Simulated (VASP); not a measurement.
# TiSb2: cell size against the level of theory, part 3 of 3

Which functional gives the lattice of TiSb2 as experiment finds it, and is a dearer one worth its cost? The start is a cell from a database of measured crystal structures.

VASP 6.6.1, plane waves and PAW; the level of theory is named at each step.

Still holding for the runs below: The k-mesh is coarse for a metal.

So far. Step 4 (Relaxation with r2SCAN): It ends at 21.71 Å³/atom, +1.0 % from the start, with 0.00 GPa left. The conventional cell has a = 6.712 and c = 5.784 Å. Step 5 (Relaxation with r2SCAN + rVV10): It ends at 21.52 Å³/atom, +0.1 % from the start, with 0.00 GPa left. The conventional cell has a = 6.696 and c = 5.761 Å. Against plain r2SCAN, the dispersion term moves a by -0.2 % and c by -0.4 %.

## (6) Relaxation with optB88-vdW

This step: optB88-vdW; plane waves and PAW (Ti_sv, Sb) (VASP 6.6.1).

optB88-vdW pairs nonlocal correlation with a B88-type exchange refitted to the binding of molecular dimers.

File INCAR:

```
SYSTEM = TiSb2
PREC = Accurate
ENCUT = 520
EDIFF = 1E-06
NELM = 100
ISMEAR = -1
SIGMA = 0.05
LREAL = .FALSE.
ALGO = Normal
GGA = BO
AGGAC = 0
LUSE_VDW = .TRUE.
PARAM1 = 0.1833333333
PARAM2 = 0.22
LASPH = .TRUE.
NBANDS = 28
LORBIT = 11
LWAVE = .FALSE.
LCHARG = .FALSE.
KPAR = 4
IBRION = 2
NSW = 60
ISIF = 3
EDIFFG = -0.01
```

File POSCAR:

```
TiSb2
1.0
   -3.3300000000      3.3300000000      2.9090000000
    3.3300000000     -3.3300000000      2.9090000000
    3.3300000000      3.3300000000     -2.9090000000
Ti Sb
2 4
Direct
    0.2500000000      0.2500000000      0.0000000000
    0.7500000000      0.7500000000      0.0000000000
    0.6515600000      0.1515600000      0.8031200000
    0.1515600000      0.3484400000      0.5000000000
    0.3484400000      0.8484400000      0.1968800000
    0.8484400000      0.6515600000      0.5000000000
```

File KPOINTS:

```
Automatic mesh
0
Gamma
6 6 6
0 0 0
```

PAW data sets: Ti_sv and Sb (PBE family, release 64).

Run with:

```console
> mpirun -np 4 vasp_std
```

The log of the run:

```text
[banner, memory and clock lines left out]
running    4 mpi-ranks, on    1 nodes
[...]
[... a notice as in an earlier step ...]

 [... a notice as in an earlier step ...]

 LDA part: xc-table for (Slater+PW92), standard interpolation
 POSCAR, INCAR and KPOINTS ok, starting setup
[...]
entering main loop
       N       E                     dE             d eps       ncg     rms          rms(c)
DAV:   1     0.456262264993E+03    0.45626E+03   -0.19591E+04  1680   0.152E+03
DAV:   2     0.341962209296E+02   -0.42207E+03   -0.41224E+03  1788   0.427E+02
DAV:   3    -0.174445030571E+02   -0.51641E+02   -0.50715E+02  2768   0.129E+02
DAV:   4    -0.223276854061E+02   -0.48832E+01   -0.48511E+01  2668   0.342E+01
[...]
DAV:  12    -0.204084361290E+02    0.17257E-05   -0.13410E-04  2516   0.661E-02    0.933E-03
DAV:  13    -0.204084338371E+02    0.22919E-05   -0.11531E-05  2204   0.285E-02    0.437E-03
DAV:  14    -0.204084338652E+02   -0.28109E-07   -0.60023E-07  1208   0.486E-03
   1 F= -.20408434E+02 E0= -.20399929E+02  d E =-.204084E+02
[... from here on, the cycles between the ionic steps are left out ...]
   2 F= -.20425098E+02 E0= -.20416114E+02  d E =-.166644E-01
   3 F= -.20443069E+02 E0= -.20434317E+02  d E =-.346352E-01
   4 F= -.20445411E+02 E0= -.20436786E+02  d E =-.234167E-02
   5 F= -.20445963E+02 E0= -.20437419E+02  d E =-.289395E-02
[...]
reached required accuracy - stopping structural energy minimisation
```

The job ended after 11 min (4 MPI ranks of AMD EPYC 7R43, shared host; peak memory 2.7 GiB).

OUTCAR, selected parts (step 6):

```text
  Total        0.0436279      0.0436279     -0.0310419      0.0000000      0.0000000     -0.0000000
  in kB        0.5280898      0.5280898     -0.3757441      0.0000000      0.0000000     -0.0000000
  external PRESSURE =       0.2268118 kB  Pullay stress =       0.0000000 kB

 POSITION                                       TOTAL-FORCE (eV/Angst)
 -----------------------------------------------------------------------------------
      0.00000      0.00000      1.45383         0.000000     -0.000000     -0.000000
      0.00000      0.00000      4.36149         0.000000      0.000000     -0.000000
      1.03172      4.40523      0.00000        -0.003007     -0.003007     -0.000000
      2.34179      1.03172      0.00000         0.003007     -0.003007     -0.000000
      2.34179     -1.03172      2.90766         0.003007      0.003007      0.000000
      1.03172      2.34179      2.90766        -0.003007      0.003007      0.000000
 -----------------------------------------------------------------------------------
    total drift:                               -0.000000      0.000000      0.000000

  FREE ENERGIE OF THE ION-ELECTRON SYSTEM (eV)
  ---------------------------------------------------
  free  energy   TOTEN  =       -20.4459630381 eV

  energy  without entropy=      -20.4288758967  energy(sigma->0) =      -20.43741947

[... 2 parts as in an earlier step ...]

[... 2 further parts left out ...]
[key lines of the parts left out:]
E-fermi :   9.2627
```

It ends at 22.06 Å³/atom, +2.6 % from the start, with 0.02 GPa left. The conventional cell has a = 6.747 and c = 5.815 Å.

## (7) Relaxation with BLYP + D3(BJ)

This step: BLYP with D3(BJ); plane waves and PAW (Ti_sv, Sb) (VASP 6.6.1).

BLYP comes from molecular chemistry and underbinds dense solids. A dispersion term adds the long-range attraction that semilocal functionals lack. D3 with Becke-Johnson damping keeps a finite attraction at short range.

File INCAR:

```
SYSTEM = TiSb2
PREC = Accurate
ENCUT = 520
EDIFF = 1E-06
NELM = 100
ISMEAR = -1
SIGMA = 0.05
LREAL = .FALSE.
ALGO = Normal
GGA = B5
ALDAX = 1
AGGAX = 1
AGGAC = 1
ALDAC = 0
IVDW = 12
VDW_S6 = 1
VDW_S8 = 2.6996
VDW_A1 = 0.4298
VDW_A2 = 4.2359
NBANDS = 28
LASPH = .TRUE.
LORBIT = 11
LWAVE = .FALSE.
LCHARG = .FALSE.
KPAR = 4
IBRION = 2
NSW = 60
ISIF = 3
EDIFFG = -0.01
```

POSCAR is that of step 6.

KPOINTS is that of step 6.

Run with:

```console
> mpirun -np 4 vasp_std
```

The log of the run:

```text
[banner, memory and clock lines left out]
running    4 mpi-ranks, on    1 nodes
[...]
[... a notice as in an earlier step ...]

 LDA part: xc-table for (Slater(with rela. corr.)+VWN5), standard interpolation
 POSCAR, INCAR and KPOINTS ok, starting setup
[...]
entering main loop
       N       E                     dE             d eps       ncg     rms          rms(c)
DAV:   1     0.449095275497E+03    0.44910E+03   -0.19606E+04  1680   0.152E+03
DAV:   2     0.261655172918E+02   -0.42293E+03   -0.41310E+03  1788   0.427E+02
DAV:   3    -0.252728931152E+02   -0.51438E+02   -0.50492E+02  2764   0.129E+02
DAV:   4    -0.301557837108E+02   -0.48829E+01   -0.48502E+01  2680   0.342E+01
[...]
DAV:  12    -0.283385989729E+02    0.70413E-06   -0.13218E-04  2464   0.652E-02    0.112E-02
DAV:  13    -0.283385965727E+02    0.24002E-05   -0.13401E-05  2208   0.309E-02    0.482E-03
DAV:  14    -0.283385966854E+02   -0.11273E-06   -0.86320E-07  1304   0.541E-03
   1 F= -.36769253E+02 E0= -.36760838E+02  d E =-.367693E+02
[... from here on, the cycles between the ionic steps are left out ...]
   2 F= -.36793717E+02 E0= -.36786309E+02  d E =-.244637E-01
   3 F= -.36805178E+02 E0= -.36797359E+02  d E =-.359252E-01
   4 F= -.36811642E+02 E0= -.36804270E+02  d E =-.646387E-02
   5 F= -.36812117E+02 E0= -.36804854E+02  d E =-.693831E-02
   6 F= -.36812243E+02 E0= -.36805033E+02  d E =-.126433E-03
   7 F= -.36812245E+02 E0= -.36805042E+02  d E =-.128578E-03
   8 F= -.36812270E+02 E0= -.36805129E+02  d E =-.250015E-04
 trial-energy change:   -0.000025  1 .order   -0.000028   -0.000089    0.000033
 step:   0.7409(harm=  0.7409)  dis= 0.00044  next Energy=   -36.812277 (dE=-0.321E-04)
 reached required accuracy - stopping structural energy minimisation
```

The job ended after 8.9 min (4 MPI ranks; peak memory 1.2 GiB).

From OUTCAR (step 7):

```text
 Edisp (eV)   -8.68571

 Edisp (eV)   -8.69427

  Total       0.01548     0.01548     0.01643     0.00000     0.00000     0.00000
  in kB       0.19819     0.19819     0.21033     0.00000     0.00000     0.00000
  external pressure =        0.20 kB  Pullay stress =        0.00 kB

 POSITION                                       TOTAL-FORCE (eV/Angst)
 -----------------------------------------------------------------------------------
      0.00000      0.00000      1.42064         0.000000     -0.000000     -0.000000
      0.00000      0.00000      4.26193         0.000000     -0.000000     -0.000000
      1.01393      4.33209      0.00000         0.003696      0.003696     -0.000000
      2.30424      1.01393     -0.00000        -0.003696      0.003696     -0.000000
      2.30424     -1.01393      2.84129        -0.003696     -0.003696      0.000000
      1.01393      2.30424      2.84129         0.003696     -0.003696     -0.000000
 -----------------------------------------------------------------------------------
    total drift:                               -0.000000     -0.000000      0.000000

  FREE ENERGIE OF THE ION-ELECTRON SYSTEM (eV)
  ---------------------------------------------------
  free  energy   TOTEN  =       -36.8122701568 eV

  energy  without entropy=      -36.7979877623  energy(sigma->0) =      -36.80512896

[... 2 parts as in an earlier step ...]

[... 2 further parts left out ...]
[key lines of the parts left out:]
E-fermi :  10.6230
```

It ends at 20.86 Å³/atom, -3.0 % from the start, with 0.02 GPa left. The conventional cell has a = 6.636 and c = 5.683 Å.

## (8) The cells as a table

This step: relaxed cells at several levels; plane waves and PAW (VASP 6.6.1).

This step runs nothing: it gathers the runs above.

Lengths are those of the conventional cell; cost is the wall time of each run, as given at its step, times its ranks, without the set-up around it. Results by level, by row:

```tsv
level	volume (Å³/atom)	change from the start (%)	a (Å)	c (Å)	cost (core minutes)
LDA	20.57	-4.3	6.607	5.656	17.9
PBEsol	20.99	-2.4	6.651	5.693	14.9
r2SCAN	21.71	1	6.712	5.784	48.8
r2SCAN + rVV10	21.52	0.1	6.696	5.761	139
optB88-vdW	22.06	2.6	6.747	5.815	42.8
BLYP + D3(BJ)	20.86	-3	6.636	5.683	35.4
```

## (9) Outcome

```yaml
volume_lda: 20.57 Å³/atom
volume_pbesol: 20.99 Å³/atom
volume_r2scan: 21.71 Å³/atom
volume_r2scan_rvv10: 21.52 Å³/atom
volume_optb88_vdw: 22.06 Å³/atom
volume_blyp_d3_bj: 20.86 Å³/atom
```

What this shows: For TiSb2 the levels give volumes between 20.57 Å³/atom (LDA) and 22.06 Å³/atom (optB88-vdW), a spread of 7.2 %, while the cost of the finished runs spans a factor of 9.3. Within 1 % of experiment on every length: r2SCAN and r2SCAN + rVV10. The nearest, r2SCAN + rVV10, took 2.8 times the core time of r2SCAN and lowers the largest miss from 0.94 to 0.70 %. Thermal and zero-point expansion, often some tenths of a per cent in length, bear on this order: with the measured lengths lowered by an assumed 0.4 % the nearest is still r2SCAN + rVV10. The costs hold the number of ionic steps as well as the price of the functional. Adding rVV10 to r2SCAN changes the volume by -0.9 % (a by -0.2 % and c by -0.4 %). Within 0.02 Å all end in space group I4/mcm; the runs can't lower the symmetry of the start. The k-sampling is coarse for a metal, so the Fermi level, pressures and the shape of the cell carry errors. Each is a single relaxation on the plane waves of the start cell, so larger changes of volume carry a basis-set error that was not tested here.

Computed beside measured:

| quantity | measured | LDA | PBEsol | r2SCAN | r2SCAN + rVV10 | optB88-vdW | BLYP + D3(BJ) |
| --- | --- | --- | --- | --- | --- | --- | --- |
| lattice constant a (Å) | 6.649 | 6.607 (-0.6 %) | 6.651 (+0.0 %) | 6.712 (+0.9 %) | 6.696 (+0.7 %) | 6.747 (+1.5 %) | 6.636 (-0.2 %) |
| lattice constant c (Å) | 5.7976 | 5.656 (-2.4 %) | 5.693 (-1.8 %) | 5.784 (-0.2 %) | 5.761 (-0.6 %) | 5.815 (+0.3 %) | 5.683 (-2.0 %) |

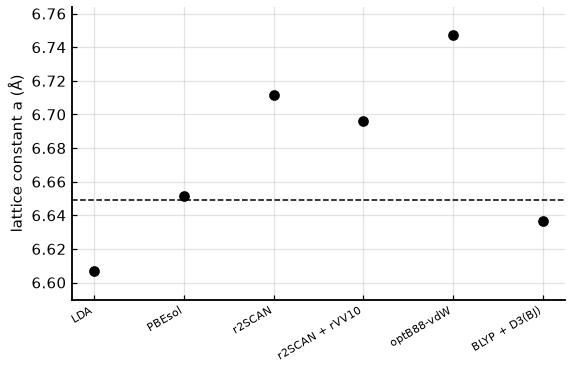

The lattice constant a by level; the dashed line is the measured value.

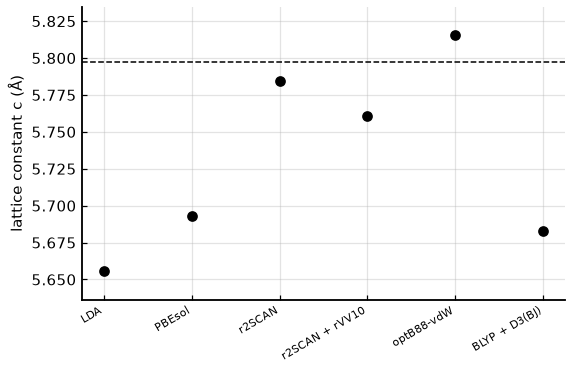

The lattice constant c by level; the dashed line is the measured value.

Measured values from arxiv:2001.07165 (2020).

**Verdict.** For the lattice constant a, of the levels listed nearest comes PBEsol (+0.0 %, good agreement) and farthest optB88-vdW (+1.5 %, fair agreement). For the lattice constant c, of the levels listed nearest comes r2SCAN (-0.2 %, good agreement) and farthest LDA (-2.4 %, a clear miss). The grades are ours: good and fair within 0.7 and 1.5 % for the lattice constant a and 0.8 and 2 % for the lattice constant c. For lattice constants the calculation has a static lattice, without zero-point motion or thermal expansion (measured at up to 298 K).

[Lines on the potential files, build, host, timing and source positions are cut from VASP's logs without a mark.]

[Logs are printed without paths, hosts, clocks, repeated set-up lines and the standing remarks that a program may print on its own settings, such as how far it seeks lower states.]

[Hosts, paths, dates, database ids (printed as entryN), source tags and the programs' standing remarks are cut or masked in the printed files.]

[A measured line is paired with the nearest computed mode of its activity, which favours agreement.]

[In band tables of VASP the shares of atoms and orbitals are scaled to a sum of 1 inside the atoms' spheres.]
